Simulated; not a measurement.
**AlHSO (triplet): relaxing a cheap start**

Where does this start of AlHSO (triplet) end when it is relaxed?

The runs use an electronic-structure code, Gaussian basis; UKS PBE0/def2-TZVP.

### 1 The starting structure

4 atoms, charge 0, spin multiplicity 3.

Atoms are counted from 1 here; the program's logs count them from 0.

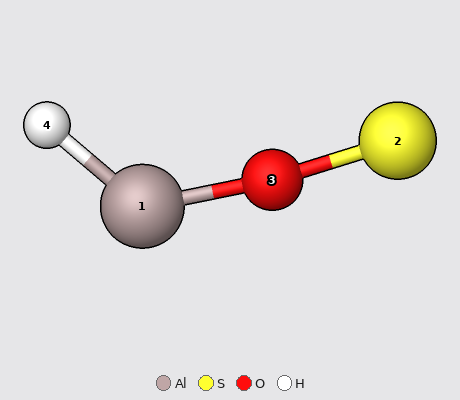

The starting geometry (aluminium light grey, sulfur yellow, oxygen red, hydrogen white); atoms are numbered from 1 in the order of the file.

Coordinates:

```
Al   -1.6150   -0.6360   -0.0070
S     1.4684    0.5797    0.0064
O    -0.0348   -0.1037   -0.0008
H    -2.9284    0.2312   -0.0032
```

The start was built by rule and, where that kept it together, relaxed with GFN2-xTB. Sticks and bond lists go by distance. 

### 2 The run

File in.yaml:

```yaml
crystal:
  periodic: [false, false, false]
  atoms:
    - {symbol: Al, position_ang: [-1.614978, -0.635992, -0.007022]}
    - {symbol: S, position_ang: [1.468371, 0.579651, 0.006394]}
    - {symbol: O, position_ang: [-0.034820, -0.103721, -0.000770]}
    - {symbol: H, position_ang: [-2.928393, 0.231167, -0.003215]}
basis:
  gaussian: {orbitals: def2-TZVP}
magnetization: {spin_polarized: true, initial_magnetization: 2}
hamiltonian: {xc: pbe0}
relax: {f_tol: 0.004, max_steps: 80}
```

Launch:

```bash
$ dft run in.yaml --threads 1 --pin off --events-out ev --progress --plain --max-ram 2176MiB
```

Log (excerpt; [...] marks lines left out):

```text
Functional definition: PBE0
  name "PBE0"
  cite "Adamo & Barone, J. Chem. Phys. 110, 6158 (1999) doi:10.1063/1.478522"
  cite "Perdew, Burke & Ernzerhof, Phys. Rev. Lett. 77, 3865 (1996) doi:10.1103/PhysRevLett.77.3865"
  parent pbe
[...]
745 factors; their error is unknown
[...]
mean field -19486.03066856 eV, -716.0984189634 hartree, gradient 4.0e-8 eV, S^2 2.008151; 1 other end points of the search recorded, 0 dependent functions left out
[...]
reference -19486.03069590 eV, -716.0984199683 hartree; 20, 18 occupied and 91, 93 virtual orbitals, 745 factors
relax step   1: F+E_penalty+E_count = -19486.03066856 eV  Δ(F+E_penalty+E_count) = +0.000e0 eV  max|allowed force component| = 2.202e0 eV/Å  Δτ_max = 0.0000 Å  (105 SCF iters, accepted)
[...]
relax step   3: F+E_penalty+E_count = -19486.16000421 eV  Δ(F+E_penalty+E_count) = -3.746e-2 eV  max|allowed force component| = 1.654e-1 eV/Å  Δτ_max = 0.0912 Å  (46 SCF iters, accepted)
[...]
relax step   5: F+E_penalty+E_count = -19486.16491377 eV  Δ(F+E_penalty+E_count) = -3.106e-3 eV  max|allowed force component| = 1.003e-1 eV/Å  Δτ_max = 0.0343 Å  (50 SCF iters, accepted)
[...]
relax step   7: F+E_penalty+E_count = -19486.17317410 eV  Δ(F+E_penalty+E_count) = -8.260e-3 eV  max|allowed force component| = 6.544e-2 eV/Å  Δτ_max = 0.0997 Å  (51 SCF iters, accepted)
[...]
relax step   9: F+E_penalty+E_count = -19486.17519958 eV  Δ(F+E_penalty+E_count) = -1.775e-4 eV  max|allowed force component| = 4.064e-3 eV/Å  Δτ_max = 0.0141 Å  (47 SCF iters, accepted)
[...]
relax step  10: F+E_penalty+E_count = -19486.17520822 eV  Δ(F+E_penalty+E_count) = -8.641e-6 eV  max|allowed force component| = 2.712e-3 eV/Å  Δτ_max = 0.0048 Å  (49 SCF iters, accepted)
745 factors; their error is unknown
[...]
mean field -19486.17520822 eV, -716.1037306981 hartree, gradient 8.1e-6 eV, S^2 2.008769; 3 other end points of the search recorded, 0 dependent functions left out
[...]
reference -19486.17523564 eV, -716.1037317059 hartree; 20, 18 occupied and 91, 93 virtual orbitals, 745 factors
Total energy: -19486.17523564 eV, -716.1037317059 hartree
Atom 0 at    -1.632077    -0.776225    -0.008014 Å, force     0.000335    -0.001536    -0.000010 eV/Å
Atom 1 at     1.211326     0.743078     0.007096 Å, force    -0.001845    -0.001937    -0.000016 eV/Å
Atom 2 at     0.013656    -0.316111    -0.002151 Å, force     0.001170     0.002712     0.000021 eV/Å
Atom 3 at    -2.702726     0.420363    -0.001544 Å, force     0.000340     0.000760     0.000006 eV/Å
Dipole moment:    -0.310789    -0.184299    -0.001777 e Å
```

It took 1.7 min on 1 thread of Intel Xeon Platinum 8375C at 2.90GHz, shared host; peak memory 0.33 GiB.

The steps of the relaxation: (the energy doesn't fall at every step)

```csv
step,energy from step 1 (eV),largest force component (eV/Å)
1,0.0000,2.2022
2,-0.0919,1.4895
3,-0.1293,0.1654
4,-0.1311,0.0583
5,-0.1342,0.1003
6,-0.1252,0.7461
7,-0.1425,0.0654
8,-0.1444,0.0177
9,-0.1445,0.0041
10,-0.1445,0.0027
```

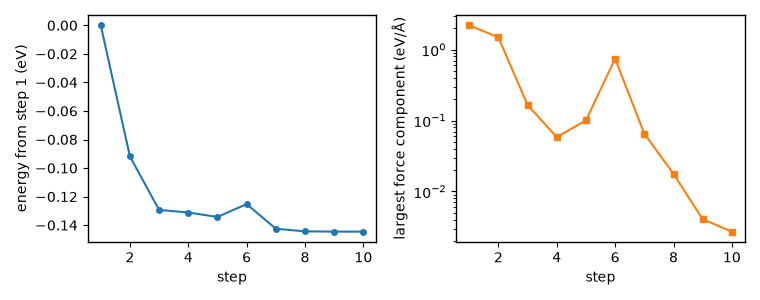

Energy and force, step by step.

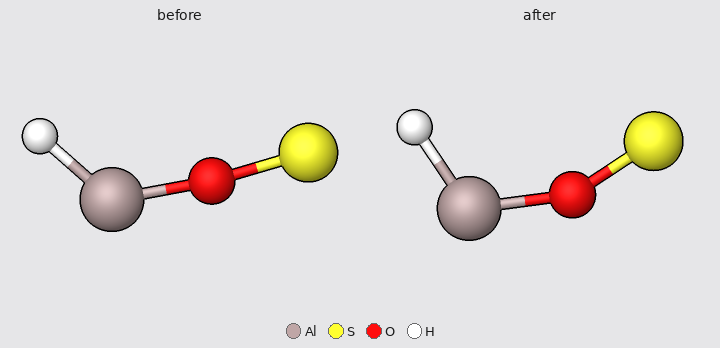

Before and after, at one scale.

Bonds that changed most:

```csv
bond,before (Å),after (Å),change (Å)
S2–O3,1.651,1.599,-0.052
Al1–O3,1.667,1.709,+0.041
Al1–H4,1.574,1.606,+0.032
```

Mulliken charges at the end point, from the report:

```csv
atom,value (e)
Al1,0.34
S2,0.01
O3,-0.28
H4,-0.07
```

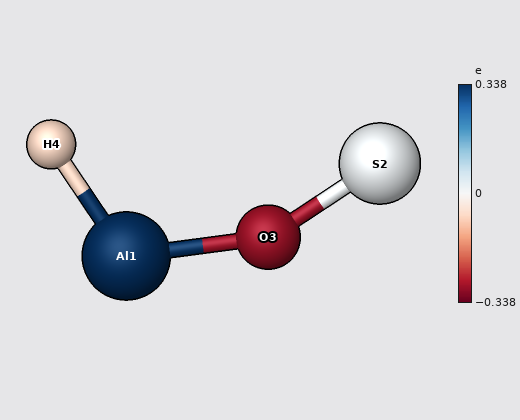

Mulliken charges at the end point, from the report, as colours on the atoms.

At the end: Bond lengths: Al1–O3 1.709 Å, Al1–H4 1.606 Å, S2–O3 1.599 Å. Angles: O3–Al1–H4 116.2°, Al1–O3–S2 154.1°.

### 3 What came out

| quantity | value |
| --- | --- |
| steps | 10 |
| energy gained | 0.145 eV |
| shift from the start (rms) | 0.248 Å |
| total energy | -19486.1752 eV |
| dipole moment | 1.74 D |
| ⟨S²⟩ | 2.009 |

What this shows: The bonds of the start are those of the end. S2–O3 went from 1.651 to 1.599 Å. No vibrations were run, so this is a stationary point, not a proven minimum, and this spin need not be the ground state's.
